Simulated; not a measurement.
# Nb₂CS₂ trilayer: projected density of states

Nb₂CS₂ trilayer; a = 3.269 Å in the plane. Calculated with the PBEsol functional (a plane-wave cutoff of 420 eV and 12 × 12 × 1 k-points). The curves are smoothed (Gaussian, σ = 0.1 eV). Zero is the Fermi level.

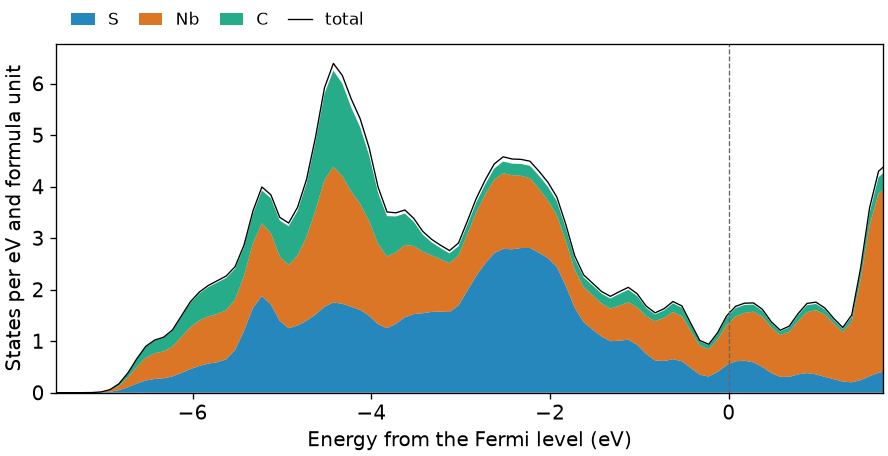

At the Fermi level lie 1.7 states per eV and formula unit, a mix of Nb 4d (53 %) and S 3p (35 %). From the Fermi level filled states run without a break down to −6.9 eV; the lowest 1 eV of this range is a mix of Nb 4d (38 %), C 2p (25 %) and S 3p (23 %).

The run (SCF, states at listed k-points, fields at the nuclei and DOS, PBEsol, Nb2CS2, 15 atoms, k-mesh 12×12×1, cutoff 420 eV) took 16 s on 8 threads of Arm Neoverse V1, shared host.
